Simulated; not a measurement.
**Energy of Bi along a strain of the cell**

System: Bi (1 atom in the cell).
Method: DFT PBE+D3(BJ), scalar-relativistic, plane waves, PAW, no spin polarisation.

The 5 runs differ only in the geometry, by a strain of the cell at fixed fractional positions. Against run 3, the strain is εzz = η. The structure derives from a Materials Project entry.

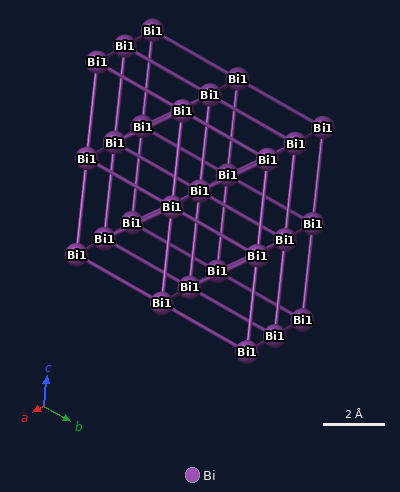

Figure 1. The structure of run 3 (ball-and-stick view of the cell of the calculation, repeated 2 × 2 × 2, seen slightly off an axis; atoms are numbered from 1 in the order of the input).

## Input of run 3
```yaml
crystal:
  lattice:
    - [-1.8229160893, 1.8229160893, 1.9814305318]
    - [1.8229160893, -1.8229160893, 1.9814305318]
    - [1.8229160893, 1.8229160893, -1.9814305318]
  atoms:
    - { symbol: Bi, position: [0.0, 0.0, 0.0] }
basis:
  ecutwfc: 420
kpoints:
  mp_grid: { grid: [18, 18, 18] }
hamiltonian:
  xc: pbe
  dispersion: d3bj
scf:
  occupations: { method: gaussian, width: 0.15 }
output:
  forces: true
  stress: true
  eigenvalues: true
```

Run 2 differs from it as follows:
```diff
-    - [-1.8229160893, 1.8229160893, 1.9814305318]
-    - [1.8229160893, -1.8229160893, 1.9814305318]
-    - [1.8229160893, 1.8229160893, -1.9814305318]
+    - [-1.8229160893, 1.8229160893, 1.9021733105]
+    - [1.8229160893, -1.8229160893, 1.9021733105]
+    - [1.8229160893, 1.8229160893, -1.9021733105]
```

## Results, with one run withheld

```csv
run,strain parameter η (%),"free energy per atom, from the lowest run given (meV)",pressure (GPa)
1,−8.0000,271.59,21.04
2,−4.0000,?,?
3,0.0000,76.17,10.92
4,4.0000,26.54,7.20
5,8.0000,0.00,4.09
```

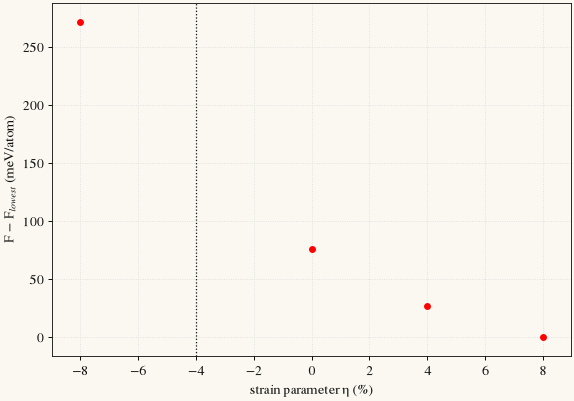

Figure 2. Free energy per atom of the runs given; the dotted line marks run 2.

Estimate the energy of run 2 from the others.

A quadratic polynomial in the coordinate, fitted to the 4 runs given, misses them by at most 1.96 meV per atom. With x = η − 1.0000, it reads F = 61.636 − 15.088 x + 0.91254 x² (meV per atom). At run 2 it gives 159.89 meV per atom, and the run itself gives 156.22. The fit has no minimum inside this range. So low a polynomial doesn't follow these energies more closely.

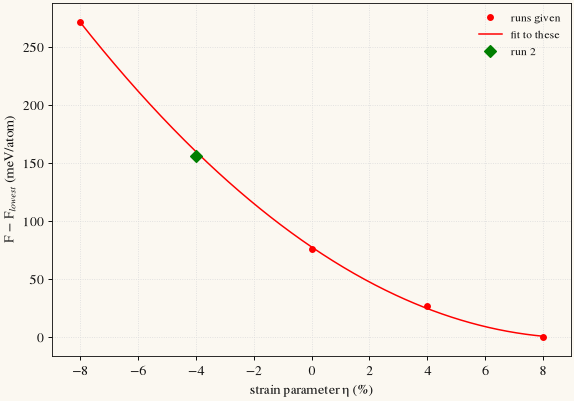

Figure 3. The fit and the withheld run.

## Output, shortened to warnings, some set-up lines, iterations and results (run 2)
```
Basis set: ecut = 420 eV, 491 PW (Γ), exchange–correlation on 48×48×48 points (8 copies of the dense FFT grid, shifted against one another)
Symmetry: 16 space group operations
k-points: 480 of 5832
Initial density: superposition of atomic densities (neutral atoms: chi_scale 0, normalization atom), corrected by the library's trained network
[...]
SCF iter   1: F=—  HF=-12396.731935 eV  |F-HF|=—  |Δ(HF+E_count)|=         —  Δρ=1.21e-3  dr2=1.99e-4  ethr=1.77e-3  ⟨swp⟩=5.0  Hψ=32811  notcnv=0
SCF iter   2: F=—  HF=-12396.731548 eV  |F-HF|=—  |Δ(HF+E_count)|=   3.87e-4  Δρ=5.85e-4  dr2=4.16e-5  ethr=1.33e-6  ⟨swp⟩=2.8  Hψ=14356  notcnv=0
SCF iter   3: F=—  HF=-12396.731584 eV  |F-HF|=—  |Δ(HF+E_count)|=   3.55e-5  Δρ=3.49e-4  dr2=1.56e-5  ethr=2.77e-7  ⟨swp⟩=1.0  Hψ=5635  notcnv=0
SCF iter   4: F=—  HF=-12396.731600 eV  |F-HF|=—  |Δ(HF+E_count)|=   1.61e-5  Δρ=5.90e-5  dr2=6.05e-7  ethr=1.04e-7  ⟨swp⟩=2.0  Hψ=6732  notcnv=0
SCF iter   5: F=-12396.731600 eV  HF=-12396.731600 eV  |F-HF|=2.37e-8  |Δ(HF+E_count)|=   2.44e-7  Δρ=1.34e-5  dr2=3.73e-8  ethr=4.03e-9  ⟨swp⟩=2.1  Hψ=6792  notcnv=0
SCF iter   6: F=-12396.731600 eV  HF=-12396.731600 eV  |F-HF|=2.18e-9  |Δ(HF+E_count)|=   9.92e-9  Δρ=3.24e-6  dr2=2.69e-9  ethr=2.49e-10  ⟨swp⟩=4.2  Hψ=26185  notcnv=0
SCF 1 converged in 6 iterations: F = -12396.731600 eV  dr2 = 2.69e-9
SCF converged after 6 iterations
Free energy (F): -12396.731600 eV
Harris-Foulkes:  -12396.731600 eV  (|F-HF|=2.18e-9)
Internal energy: -12396.724106 eV  (E = F + TS)
E sigma→0 (E₀):  -12396.727853 eV
Entropy (-TS):   -0.007494 eV (-7.494 meV/atom)
Fermi energy:    15.537358 eV
--- Per-component energies (eV) ---
  E_band       = -30.553931
  E_kinetic    = 306.035380
  E_local      = -1239.493293  (includes V_loc(G=0)·N_el)
  E_nonlocal   = 560.198884
  E_hartree    = 387.649122
  E_xc         = -153.255777
  E_vxc        = -146.917672  (∫ρ·V_xc dr)
  E_paw        = -10663.024914  (= ΣΔE_a)
  E_vpaw       = -285.673102  (= ΣTr[D̂ρ^β])
  E_aug_tail   = -0.000433  (compensation charges beyond the density's cutoff)
  E_ewald      = -1594.208604
  E_disp       = -0.624471  (pairwise vdW)
  E_smearing   = -0.007494  (= −TS)
  E_closure    = -0.000000  (closes the sum)
  Σ components = -12396.731600   (vs F -12396.731600, Δ=0.00e0)
--- Forces (eV/Å), atoms counted from 1 ---
  atom   1  Bi    -0.00000000     0.00000000     0.00000000
  max |Σ_I F_I| component: 1.23e-31 eV/Å
--- Stress (GPa, compression-positive) ---
       15.834388       0.000000       0.000000
        0.000000      15.834388       0.000000
        0.000000       0.000000      14.641627
  P = ⅓ Tr σ = 15.4368 GPa (154.368 kbar)
```

Notes: Spin–orbit coupling is left out, which matters for Bi.

Time and hardware: 5 timed runs behind this (PBE+D3(BJ) single point) took 1.8 to 4.3 s of wall time each (median 4.1 s), on one thread (processor not recorded). The program was a development build.
